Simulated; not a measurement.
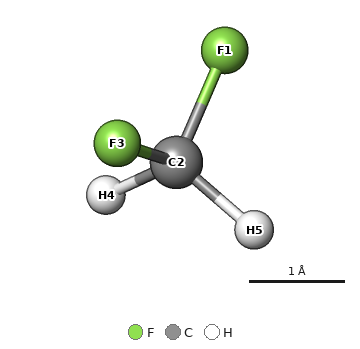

The structure as given in the input (ball-and-stick view, seen at a tilt; atoms are numbered from 1 in the order of the input). Bond lengths as drawn: C–F 1.35 to 1.36 Å and C–H 1.09 Å.

CH₂F₂: geometry relaxation

The run: geometry relaxation of CH₂F₂. Method and program: RKS PBE0-D4/def2-TZVP.

Figures and captions count atoms from 1; the log counts them from 0 in places.

The program's output
```
Functional definition: PBE0
  name "PBE0"
  cite "Adamo & Barone, J. Chem. Phys. 110, 6158 (1999) doi:10.1063/1.478522"
  cite "Perdew, Burke & Ernzerhof, Phys. Rev. Lett. 77, 3865 (1996) doi:10.1103/PhysRevLett.77.3865"
  parent pbe
  parameter a = 0.25
  parameter kappa = 0.804
  parameter beta = 0.06672455060314922
  exchange = (1 - a)*pbe_x(kappa = kappa, mu = beta*pi^2/3) + a*exact_x
  correlation = pbe_c(beta = beta)
580 factors; their error is unknown
mean field evaluation 1: about -6498.4025 eV, gradient 2.8e1 eV
mean field evaluation 2: about -6498.2347 eV, gradient 3.2e1 eV
mean field evaluation 4: about -6499.5386 eV, gradient 1.2e0 eV
mean field evaluation 8: about -6499.5579 eV, gradient 3.2e-1 eV
mean field evaluation 16: about -6499.5580 eV, gradient 5.6e-6 eV
mean field -6499.55799991 eV, -238.8543509381 hartree, gradient 5.6e-6 eV, S^2 0.000000; 0 other end points of the search recorded, 0 dependent functions left out
the calculation of the forces begins
reference -6499.55801617 eV, -238.8543515355 hartree; 13, 13 occupied and 92, 92 virtual orbitals, 580 factors
relax step   1: F+E_penalty+E_count = -6499.58762454 eV  Δ(F+E_penalty+E_count) = +0.000e0 eV  max|allowed force component| = 2.979e-1 eV/Å  Δτ_max = 0.0000 Å  (24 SCF iters, accepted)
these checks for a lower state are left out or cut short: starts, cluster_reference, orbital_swaps, neighbouring_geometries, increment
580 factors; their error is unknown
mean field -6499.55906519 eV, -238.8543900864 hartree, gradient 1.8e-5 eV, S^2 0.000000; 0 other end points of the search recorded, 0 dependent functions left out
the calculation of the forces begins
reference -6499.55908147 eV, -238.8543906845 hartree; 13, 13 occupied and 92, 92 virtual orbitals, 580 factors
relax step   2: F+E_penalty+E_count = -6499.58868975 eV  Δ(F+E_penalty+E_count) = -1.065e-3 eV  max|allowed force component| = 1.420e-1 eV/Å  Δτ_max = 0.0030 Å  (30 SCF iters, accepted)
these checks for a lower state are left out or cut short: starts, cluster_reference, orbital_swaps, neighbouring_geometries, increment
580 factors; their error is unknown
mean field -6499.55954901 eV, -238.8544078663 hartree, gradient 1.8e-5 eV, S^2 0.000000; 0 other end points of the search recorded, 0 dependent functions left out
the calculation of the forces begins
reference -6499.55956530 eV, -238.8544084650 hartree; 13, 13 occupied and 92, 92 virtual orbitals, 580 factors
relax step   3: F+E_penalty+E_count = -6499.58917518 eV  Δ(F+E_penalty+E_count) = -4.854e-4 eV  max|allowed force component| = 4.273e-3 eV/Å  Δτ_max = 0.0035 Å  (29 SCF iters, accepted)
580 factors; their error is unknown
mean field evaluation 32: about -6499.5424 eV, gradient 8.5e-5 eV
```

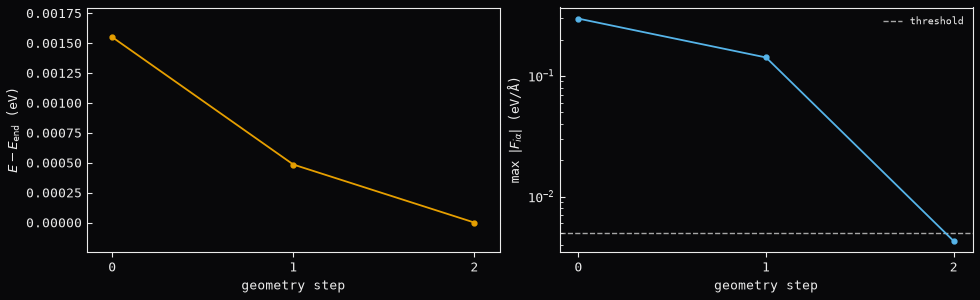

Progress of the relaxation, step by step (the first geometry is step 0 here and step 1 in the log). After 2 geometry steps the energy has fallen by 0.002 eV. Largest force component: 0.3 eV/Å at the start, 0.0043 eV/Å at the end. The atom that moves furthest after the best rigid fit is C2 (0.006 Å). By element the largest moves are C 0.006 Å, F 0.003 Å, H 0.002 Å. Among the contacts that change: C2–F3 1.360 → 1.351 Å. (Atoms are counted from 1 in the order of the input.)

```
mean field -6499.55954901 eV, -238.8544078663 hartree, gradient 1.8e-5 eV, S^2 0.000000; 1 other end points of the search recorded, 0 dependent functions left out
the calculation of the forces begins
reference -6499.55956530 eV, -238.8544084650 hartree; 13, 13 occupied and 92, 92 virtual orbitals, 580 factors
Total energy: -6499.58919147 eV, -238.8554972067 hartree
Atom 0 at     0.470702    -1.077359     0.691594 Å, force    -0.000784     0.001643     0.000532 eV/Å
Atom 1 at    -0.046561     0.096338     1.117289 Å, force     0.000026     0.001326     0.002803 eV/Å
Atom 2 at    -0.618442     0.722868     0.065261 Å, force     0.000765    -0.001005     0.001268 eV/Å
Atom 3 at    -0.817004    -0.109339     1.865791 Å, force     0.004265     0.001248    -0.003333 eV/Å
Atom 4 at     0.765674     0.720876     1.499865 Å, force    -0.004273    -0.003213    -0.001270 eV/Å
Dipole moment:     0.013398     0.134206     0.362453 e Å
```

Trajectory as extended XYZ (Å, eV, eV/Å), 3 frames, from step=1 to step=3
```
5
Properties=species:S:1:pos:R:3:forces:R:3 step=1 energy=-6499.58763
F     0.4696   -1.0758    0.6893    0.0404  -0.0613   0.0407
C    -0.0438    0.0935    1.1222   -0.1556   0.1560  -0.2979
F    -0.6191    0.7221    0.0628    0.0894  -0.0716   0.2006
H    -0.8185   -0.1085    1.8657    0.0068  -0.0179   0.0324
H     0.7662    0.7221    1.4998    0.0190  -0.0052   0.0242
5
Properties=species:S:1:pos:R:3:forces:R:3 step=2 energy=-6499.58869
F     0.4704   -1.0768    0.6910    0.0226  -0.0429   0.0052
C    -0.0449    0.0942    1.1194   -0.0955   0.1192  -0.1420
F    -0.6191    0.7233    0.0641    0.0573  -0.0579   0.1107
H    -0.8175   -0.1087    1.8656    0.0028  -0.0132   0.0149
H     0.7655    0.7214    1.4997    0.0129  -0.0052   0.0113
5
Properties=species:S:1:pos:R:3:forces:R:3 step=3 energy=-6499.58918
F     0.4707   -1.0774    0.6916   -0.0008   0.0016   0.0005
C    -0.0466    0.0963    1.1173    0.0000   0.0013   0.0028
F    -0.6184    0.7229    0.0653    0.0008  -0.0010   0.0013
H    -0.8170   -0.1093    1.8658    0.0043   0.0012  -0.0033
H     0.7657    0.7209    1.4999   -0.0043  -0.0032  -0.0013
```

The run was set up as follows.

The input
```yaml
crystal:
  periodic: [false, false, false]
  atoms:
    - {symbol: F, position_ang: [0.469566, -1.075819, 0.689266]}
    - {symbol: C, position_ang: [-0.043815, 0.093508, 1.122186]}
    - {symbol: F, position_ang: [-0.619074, 0.722144, 0.062832]}
    - {symbol: H, position_ang: [-0.818477, -0.108511, 1.865694]}
    - {symbol: H, position_ang: [0.766168, 0.722062, 1.499823]}
basis:
  gaussian: {orbitals: def2-TZVP}
hamiltonian: {xc: pbe0, dispersion: d4}
relax: {f_tol: 0.005, max_steps: 200}
```

Launch command:
```bash
dft run in.yaml --threads 4 --pin off --events-out ev --progress --plain --max-ram 9574MiB
```

Key numbers

| quantity | value |
| --- | --- |
| outcome | converged |
| total energy | −6499.5892 eV |
| mean-field energy | −6499.5596 eV |
| dispersion energy | −0.0296 eV |
| SCF solution under orbital rotations | stable |
| largest force (length of the vector) at the end | 0.006 eV/Å |
| dipole moment | 1.86 D |
| hardware | 4 threads of Arm Neoverse V1, 23 GiB of memory available, shared host |
| wall time | 2.1 s (CPU time 7.3 s) |
| peak memory | 0.45 GiB |
